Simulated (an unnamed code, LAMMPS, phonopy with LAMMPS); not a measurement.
# WS2 (Tungstenite): what fitted potentials make of the phonons

Aim: how well do published interatomic potentials give the phonons of WS2 (Tungstenite)?

Calculated with the unnamed code; DFT LDA, scalar-relativistic, plane waves, PAW (first level).

The database entry behind the starting cell differs from later determinations by our own check (an axis about 1.4 % long against later determinations), so it need not match the best structure at ambient conditions.

## Step 1: Starting point

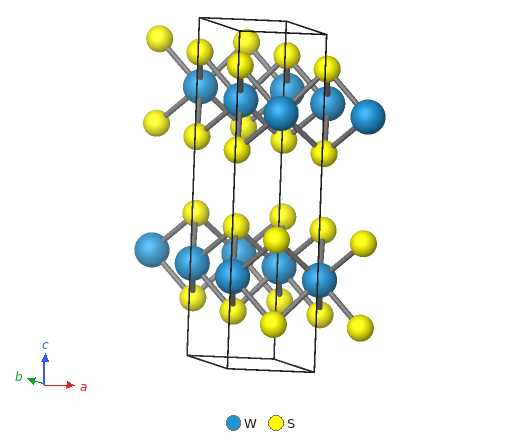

The cell as given, slightly off an axis (tungsten blue, sulfur yellow). 2×3×1 cells are drawn.

## Step 2: A first look

A cheap run with smearing and empty bands tells whether the crystal has a gap, which sets the smearing width and the k meshes later on.

input.yaml reads:

```yaml
crystal:
  lattice:
    - [3.18, 0.0, 0.0]
    - [-1.59, 2.753960784, 0.0]
    - [0.0, 0.0, 12.5]
  atoms:
    - { symbol: W, position: [0.3333333333, 0.6666666667, 0.25] }
    - { symbol: W, position: [0.6666666667, 0.3333333333, 0.75] }
    - { symbol: S, position: [0.3333333333, 0.6666666667, 0.625] }
    - { symbol: S, position: [0.6666666667, 0.3333333333, 0.125] }
    - { symbol: S, position: [0.3333333333, 0.6666666667, 0.875] }
    - { symbol: S, position: [0.6666666667, 0.3333333333, 0.375] }
kpoints:
  mp_grid: { grid: [6, 6, 2] }
hamiltonian:
  xc: lda
scf:
  occupations: { method: gaussian, width: 0.1 }
output:
  forces: true
  stress: true
  eigenvalues: true
```

Run with:

```
> dft run input.yaml --threads 2 --pin off --max-ram 5120MiB --backend cpu --events-out ev --progress --plain --runs-dir out
```

Numbers of over 12 decimals in the logs are rounded to 6 here.

The log of the run:

```text
Engine: dft, aarch64-unknown-linux-gnu
Pseudopotentials: kind: paw
Pseudopotential: W, paw, valence charge 14, recommended cutoff 420 eV (normal), W.paw
Pseudopotential: S, paw, valence charge 6, recommended cutoff 420 eV (normal), S.paw
Functional definition: SPW92
  exchange = slater_x
  correlation = pw_c
Crystal: 6 atoms, lattice volume = 109.470 Å³
Basis set: ecut = 420 eV, 2129 PW (Γ)
Bands: 32, of which v1, the nominal top of the filled ones, is band 26 counted from 1 (25 counted from 0)
Symmetry: 24 space group operations
Space group: P63/mmc (ITA 194), of the structure as read, at distance tolerance 4.8e-5 Å
k-points: 14 of 72
Non-local potential: W, projectors of the file, l = 0: 3, l = 1: 2, l = 2: 2, l = 3: 1
Non-local potential: S, projectors of the file, l = 0: 2, l = 1: 2, l = 2: 2
PAW form: soft (Blöchl's): semilocal exchange-correlation on the pseudo side does not see the compensation charge
[...]
atom   1  W      0.00000000     0.00000000    -0.00000000
  atom   2  W      0.00000000    -0.00000000     0.00000000
  atom   3  S     -0.00000000     0.00000000     0.35267140
  atom   4  S      0.00000000    -0.00000000     0.35267140
  atom   5  S     -0.00000000     0.00000000    -0.35267140
  atom   6  S     -0.00000000    -0.00000000    -0.35267140
  max |Σ_I F_I| component: 1.11e-16 eV/Å
--- Stress (GPa, compression-positive) ---
       -6.256337       0.000000      -0.000000
        0.000000      -6.256337      -0.000000
       -0.000000      -0.000000      -4.338072
  P = ⅓ Tr σ = -5.6169 GPa (-56.169 kbar)
--- Band table (eV; the first three rows and the last of 14) ---
  k-point 0: bands = [... 22 lower, 8.7348, 9.4764, 9.8464, 10.9933, 13.2212, 13.2212, 13.2290, 13.2290, ... 2 higher]
  k-point 1: bands = [... 22 lower, 8.7136, 8.7136, 10.6876, 10.6876, 13.2184, 13.2184, 13.2184, 13.2184, ... 2 higher]
  k-point 2: bands = [... 22 lower, 8.6997, 9.5679, 9.7864, 10.1795, 12.5158, 12.9785, 13.0375, 13.1764, ... 2 higher]
  k-point 13: bands = [... 22 lower, 7.9975, 7.9975, 10.3103, 10.3103, 12.1222, 12.1222, 13.5523, 13.5523, ... 2 higher]
[key lines of the parts left out:]
SCF converged after 7 iterations
Free energy (F): -23743.292172 eV
Fermi energy:    11.469849 eV
```

Run time: 1.2 s. Hardware: 2 threads of Arm Neoverse V2, shared host; peak memory 0.35 GiB.

Numbers from this step:

* pressure: -5.617 GPa
* gap on the k-mesh: 0.9711 eV
* volume per atom: 18.24 Å³

A gap of 0.97 eV opens on this mesh, so the crystal is taken as an insulator; the start stands at -5.6 GPa.

## Step 3: Relaxing the cell and atoms

Harmonic phonons need atoms free of forces, and the cell at zero pressure is wanted, so the reference level first brings cell and atoms to rest.

input.yaml: that of step 2 with these lines changed.

```diff
@@ -13,3 +13,3 @@
 kpoints:
-  mp_grid: { grid: [6, 6, 2] }
+  mp_grid: { grid: [9, 9, 2] }
 hamiltonian:
@@ -17,3 +17,3 @@
 scf:
-  occupations: { method: gaussian, width: 0.1 }
+  occupations: { method: gaussian, width: 0.02 }
 output:
@@ -22 +22,6 @@
   eigenvalues: true
+relax:
+  adjacent_minimum: "off"
+  f_tol: 0.005
+  max_steps: 80
+  cell: { stress_tol: 0.05 }
```

The log of the run:

```text
[...]
Crystal: 6 atoms, lattice volume = 109.470 Å³
Basis set: ecut = 420 eV, 2129 PW (Γ)
Bands: 32, of which v1, the nominal top of the filled ones, is band 26 counted from 1 (25 counted from 0)
Symmetry: 24 space group operations
[...]
k-points: 24 of 162
[...]
SCF iter   1: F=—  HF=-23743.323720 eV  |F-HF|=—  |Δ(HF+E_count)|=         —  Δρ=1.00e-2  dr2=1.85e-1  ethr=1.77e-3  ⟨swp⟩=6.3  Hψ=3583  notcnv=0
[...]
SCF iter   7: F=-23743.295733 eV  HF=-23743.295733 eV  |F-HF|=2.15e-10  |Δ(HF+E_count)|=   5.15e-8  Δρ=2.56e-6  dr2=9.64e-9  ethr=1.92e-10  ⟨swp⟩=9.5  Hψ=3362  notcnv=0
SCF 1 converged in 7 iterations: F = -23743.295733 eV  dr2 = 9.64e-9
[...]
relax step   1: F+E_penalty+E_count = -23743.29573302 eV  Δ(F+E_penalty+E_count) = +0.000e0 eV  max|allowed force component| = 3.571e-1 eV/Å  Δτ_max = 0.0000 Å  P = -5.622 GPa  Ω = 109.470 Å³  (7 SCF iters, dr2 threshold 1.00e-7 eV, accepted)
[...]
relax step   2: F+E_penalty+E_count = -23743.21556033 eV  Δ(F+E_penalty+E_count) = +8.017e-2 eV  max|allowed force component| = 2.318e-1 eV/Å  Δτ_max = 0.0911 Å  P = +5.492 GPa  Ω = 97.160 Å³  energy of the carried Pulay correction = +1.936e-3 eV  (6 SCF iters, dr2 threshold 6.00e-7 eV, rejected (line search))
[...]
relax step   4: F+E_penalty+E_count = -23743.38132190 eV  Δ(F+E_penalty+E_count) = -3.288e-3 eV  max|allowed force component| = 2.927e-2 eV/Å  Δτ_max = 0.0095 Å  P = +0.016 GPa  Ω = 102.685 Å³  energy of the carried Pulay correction = +1.039e-3 eV  (5 SCF iters, dr2 threshold 6.00e-7 eV, accepted)
[...]
relax step   6: F+E_penalty+E_count = -23743.38148805 eV  Δ(F+E_penalty+E_count) = -2.353e-5 eV  max|allowed force component| = 7.598e-5 eV/Å  Δτ_max = 0.0014 Å  P = -0.000 GPa  Ω = 102.970 Å³  energy of the carried Pulay correction = +9.942e-4 eV  (5 SCF iters, dr2 threshold 6.35e-9 eV, accepted)
[...]
relax step   7: F+E_penalty+E_count = -23743.38056748 eV  Δ(F+E_penalty+E_count) = +9.206e-4 eV  max|allowed force component| = 9.723e-5 eV/Å  Δτ_max = 0.0000 Å  P = -0.003 GPa  Ω = 102.970 Å³  stress off target by 5.78e-3 GPa  SCF on the basis re-selected at this cell (its energy is not comparable with the rows above)  (5 SCF iters)
basis re-selected at this cell: Δ(F+E_penalty+E_count) = +9.206e-4 eV, ΔP = -0.003 GPa vs the last step (what re-selecting the basis moved, of the pressure what is left beyond the Pulay correction that the steps carried, after the strain that the cell walked since its last selection, with what the two solves' SCF thresholds leave and, on support functions, any second-order correction that the steps lacked; it is no m [...]
SCF converged after 5 iterations
Free energy (F): -23743.380567 eV
[...]
Internal energy: -23743.380567 eV  (E = F + TS)
E sigma→0 (E₀):  -23743.380567 eV
Fermi energy:    12.531857 eV
[...]
--- Forces (eV/Å), atoms counted from 1 ---
  atom   1  W     -0.00000000    -0.00000000    -0.00000000
  atom   2  W      0.00000000     0.00000000     0.00000000
  atom   3  S     -0.00000000    -0.00000000    -0.00009723
  atom   4  S      0.00000000    -0.00000000    -0.00009723
  atom   5  S     -0.00000000    -0.00000000     0.00009723
  atom   6  S      0.00000000    -0.00000000     0.00009723
  max |Σ_I F_I| component: 6.94e-18 eV/Å
--- Stress (GPa, compression-positive) ---
       -0.002088       0.000000      -0.000000
       -0.000000      -0.002088      -0.000000
       -0.000000      -0.000000      -0.005779
  P = ⅓ Tr σ = -0.0033 GPa (-0.033 kbar)
--- Band table (eV; the first three rows and the last of 24) ---
  k-point 0: bands = [... 22 lower, 9.8068, 10.6046, 10.6495, 12.0536, 14.3641, 14.3641, 14.3739, 14.3739, ... 2 higher]
  k-point 1: bands = [... 22 lower, 9.7767, 9.7767, 11.7195, 11.7195, 14.3559, 14.3559, 14.3559, 14.3559, ... 2 higher]
  k-point 2: bands = [... 22 lower, 9.7969, 10.6824, 10.7862, 11.6295, 14.0275, 14.2000, 14.2307, 14.3253, ... 2 higher]
  k-point 23: bands = [... 22 lower, 8.8891, 8.8891, 11.3058, 11.3058, 13.3250, 13.3250, 14.4966, 14.4966, ... 2 higher]
--- Relaxed structure (6 steps of the walk, 5 accepted, 1 SCFs on fresh bases) ---
  F+E_penalty+E_count = -23743.38056748 eV   max|allowed force component| = 9.723e-5 eV/Å   (the final SCF, on the basis selected at the relaxed cell)
  cell:  # Å, volume = 102.9698 Å³
    - [3.126792, 0, 0]
    - [-1.563396, 2.707882, 0]
    - [0, 0, 12.161338]
  atoms:
    - { symbol: W, position: [0.333333, 0.666667, 0.25] }
    - { symbol: W, position: [0.666667, 0.333333, 0.750000] }
    - { symbol: S, position: [0.333333, 0.666667, 0.621555] }
    - { symbol: S, position: [0.666667, 0.333333, 0.121555] }
    - { symbol: S, position: [0.333333, 0.666667, 0.878445] }
    - { symbol: S, position: [0.666667, 0.333333, 0.378445] }
```

The job ended after 13 s (2 threads; peak memory 0.4 GiB; 25 s of CPU time).

The steps of the relaxation:

```tsv
step	energy less that of the first step (eV)	largest force component (eV/Å)	pressure (GPa)	volume (Å³)
1	0.0000	0.3571	-5.62	109.47
2	0.0802	0.2318	5.49	97.16
3	-0.0823	0.1465	-1.22	103.96
4	-0.0856	0.0293	0.02	102.69
5	-0.0857	0.0090	0.04	103.03
6	-0.0858	0.0001	0.00	102.97
7*	-0.0848	0.0001	0.00	102.97
```

Relaxation steps marked * repeat the geometry before them on a plane-wave basis chosen anew for their cell, so energy and pressure can jump there. Relaxation step 2 was tried and not accepted.

Forces are held to the 24 operations that the run works with; a distortion that breaks them can't arise in this run.

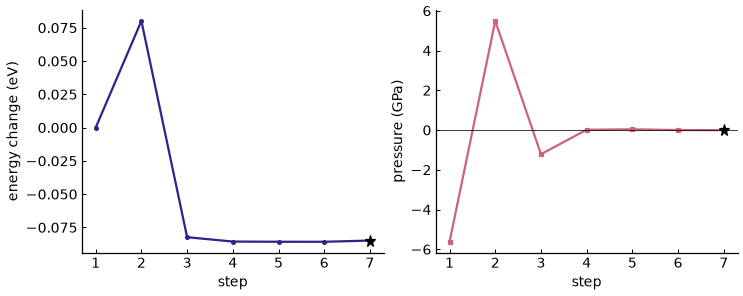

Energy and pressure along the relaxation. Stars mark steps on a basis chosen anew.

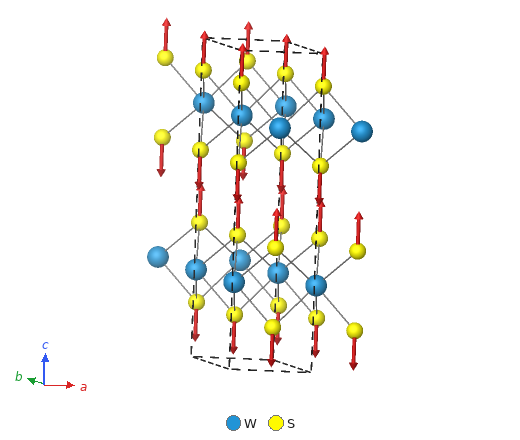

Displacements in the relaxation, exaggerated, measured against the changing cell; the longest in the cell stands for 0.04 Å. 2×3×1 cells are drawn.

```tsv
conventional cell, symmetrised	before	after	change
a (Å)	3.180	3.127	-1.7 %
b (Å)	3.180	3.127	-1.7 %
c (Å)	12.500	12.161	-2.7 %
volume (Å³/atom)	18.24	17.16	-5.9 %
```

The atoms that moved most (Å, as changes of fractional coordinates times the final cell):

```tsv
atom	dx	dy	dz	length
S5	0.000	0.000	0.042	0.042
S4	0.000	0.000	-0.042	0.042
S6	0.000	0.000	0.042	0.042
S3	0.000	0.000	-0.042	0.042
```

Worked out from the results:

- pressure: -0.003318 GPa
- gap on the k-mesh: 0.9575 eV
- volume per atom: 17.16 Å³

## Step 4: Tight relaxation

Linear response wants forces and stress near zero, so the relaxation is tightened. Mesh or smearing change with it, which can move the cell a little.

input.yaml reads:

```yaml
crystal:
  lattice:
    - [3.1267922652, 0.0, 0.0]
    - [-1.5633961326, 2.707881534, 0.0]
    - [0.0, 0.0, 12.1613379138]
  atoms:
    - { symbol: W, position: [0.3333333333, 0.6666666667, 0.25] }
    - { symbol: W, position: [0.6666666667, 0.3333333333, 0.75] }
    - { symbol: S, position: [0.3333333333, 0.6666666667, 0.6215548413] }
    - { symbol: S, position: [0.6666666667, 0.3333333333, 0.1215548413] }
    - { symbol: S, position: [0.3333333333, 0.6666666667, 0.8784451587] }
    - { symbol: S, position: [0.6666666667, 0.3333333333, 0.3784451587] }
kpoints:
  mp_grid: { grid: [9, 9, 2] }
hamiltonian:
  xc: lda
scf:
  occupations: { method: fixed }
output:
  forces: true
  stress: true
  eigenvalues: true
  write_density: true
  write_potential: true
  elf: true
  volumetric_format: npy
relax:
  adjacent_minimum: "off"
  f_tol: 0.001
  max_steps: 60
  cell: { stress_tol: 0.01 }
```

The log of the run:

```text
[...]
Crystal: 6 atoms, lattice volume = 102.970 Å³
Basis set: ecut = 420 eV, 2009 PW (Γ)
Bands: 32, of which v1, the nominal top of the filled ones, is band 26 counted from 1 (25 counted from 0)
Symmetry: 24 space group operations
[...]
k-points: 24 of 162
[...]
SCF iter   1: F=—  HF=-23743.404805 eV  |F-HF|=—  |Δ(HF+E_count)|=         —  Δρ=9.95e-3  dr2=1.50e-1  ethr=1.77e-3  ⟨swp⟩=5.0  Hψ=3086  notcnv=0  defer=67
[...]
SCF iter   7: F=-23743.380567 eV  HF=-23743.380567 eV  |F-HF|=1.96e-9  |Δ(HF+E_count)|=  6.84e-10  Δρ=2.60e-6  dr2=8.35e-9  ethr=1.92e-10  ⟨swp⟩=15.2  Hψ=6387  notcnv=0
SCF 1 converged in 7 iterations: F = -23743.380567 eV  dr2 = 8.35e-9
[...]
relax step   1: F+E_penalty+E_count = -23743.38056748 eV  Δ(F+E_penalty+E_count) = +0.000e0 eV  max|allowed force component| = 8.838e-5 eV/Å  Δτ_max = 0.0000 Å  P = -0.003 GPa  Ω = 102.970 Å³  (7 SCF iters, dr2 threshold 1.00e-7 eV, accepted)
[...]
eigensolver tolerance schedule: the retry pair's looser diagonalisation over-reported the residual by 8184.16 of it (diagonalisation noise at 0.76 of the residual, at the tolerance the schedule requests for it); recorded, not acted on — ethr = c·dr2/N_el stays at c = 1.0e-1
[...]
SCF 2 converged in 6 iterations: F = -23743.380567 eV  dr2 = 1.63e-12
relax step   2: F+E_penalty+E_count = -23743.38056748 eV  Δ(F+E_penalty+E_count) = -7.567e-10 eV  max|allowed force component| = 9.742e-5 eV/Å  Δτ_max = 0.0000 Å  P = -0.003 GPa  Ω = 102.970 Å³  stress off target by 5.78e-3 GPa  SCF on the basis re-selected at this cell (its energy is not comparable with the rows above)  (6 SCF iters)
basis re-selected at this cell: Δ(F+E_penalty+E_count) = -7.567e-10 eV, ΔP = -0.000 GPa vs the last step (what re-selecting the basis moved, of the pressure what is left beyond the Pulay correction that the steps carried, after the strain that the cell walked since its last selection, with what the two solves' SCF thresholds leave and, on support functions, any second-order correction that the steps lacked; it is no  [...]
SCF converged after 6 iterations
Free energy (F): -23743.380567 eV
[...]
Internal energy: -23743.380567 eV  (E = F + TS)
E sigma→0 (E₀):  -23743.380567 eV
Fermi energy:    12.053639 eV
[...]
--- Forces (eV/Å), atoms counted from 1 ---
  atom   1  W      0.00000000     0.00000000     0.00000000
  atom   2  W      0.00000000    -0.00000000     0.00000000
  atom   3  S      0.00000000     0.00000000    -0.00009742
  atom   4  S     -0.00000000    -0.00000000    -0.00009742
  atom   5  S      0.00000000     0.00000000     0.00009742
  atom   6  S      0.00000000    -0.00000000     0.00009742
  max |Σ_I F_I| component: 4.63e-18 eV/Å
--- Stress (GPa, compression-positive) ---
       -0.002080       0.000000       0.000000
        0.000000      -0.002080       0.000000
        0.000000       0.000000      -0.005775
  P = ⅓ Tr σ = -0.0033 GPa (-0.033 kbar)
--- Band table (eV; the first three rows and the last of 24) ---
  k-point 0: bands = [... 22 lower, 9.8068, 10.6046, 10.6495, 12.0536, 14.3641, 14.3641, 14.3739, 14.3739, ... 2 higher]
  k-point 1: bands = [... 22 lower, 9.7767, 9.7767, 11.7195, 11.7195, 14.3559, 14.3559, 14.3559, 14.3559, ... 2 higher]
  k-point 2: bands = [... 22 lower, 9.7969, 10.6824, 10.7862, 11.6295, 14.0275, 14.2000, 14.2307, 14.3253, ... 2 higher]
  k-point 23: bands = [... 22 lower, 8.8891, 8.8891, 11.3058, 11.3058, 13.3250, 13.3250, 14.4966, 14.4966, ... 2 higher]
--- Relaxed structure (1 steps of the walk, 1 accepted, 1 SCFs on fresh bases) ---
[...]
cell:  # Å, volume = 102.9698 Å³
    - [3.126792, 0.0, 0.0]
    - [-1.563396, 2.707882, 0.0]
    - [0.0, 0.0, 12.1613379138]
  atoms:
    - { symbol: W, position: [0.333333, 0.666667, 0.250000] }
    - { symbol: W, position: [0.666667, 0.333333, 0.75] }
    - { symbol: S, position: [0.333333, 0.666667, 0.621555] }
    - { symbol: S, position: [0.666667, 0.333333, 0.121555] }
    - { symbol: S, position: [0.333333, 0.666667, 0.878445] }
    - { symbol: S, position: [0.666667, 0.333333, 0.3784451587] }
```

The job ended after 4.3 s (2 threads; peak memory 0.39 GiB).

Little changed from the start: no atom moved by 0.005 Å and no cell edge by 0.1 %.

Numbers from this step:

| Item | Value |
| --- | --- |
| pressure | -0.003312 GPa |

The pressure is down to 0.003 GPa, small enough for phonons.

(Continued in part 2 of 3.)

[Host names and launcher messages were left out of these logs when they were recorded.]

[Logs are printed without paths, hosts, clocks, repeated set-up lines and the standing remarks that a program may print on its own settings, such as how far it seeks lower states.]

[Hosts, paths, dates, database ids (printed as entryN), source tags and the programs' standing remarks are cut or masked in the printed files.]
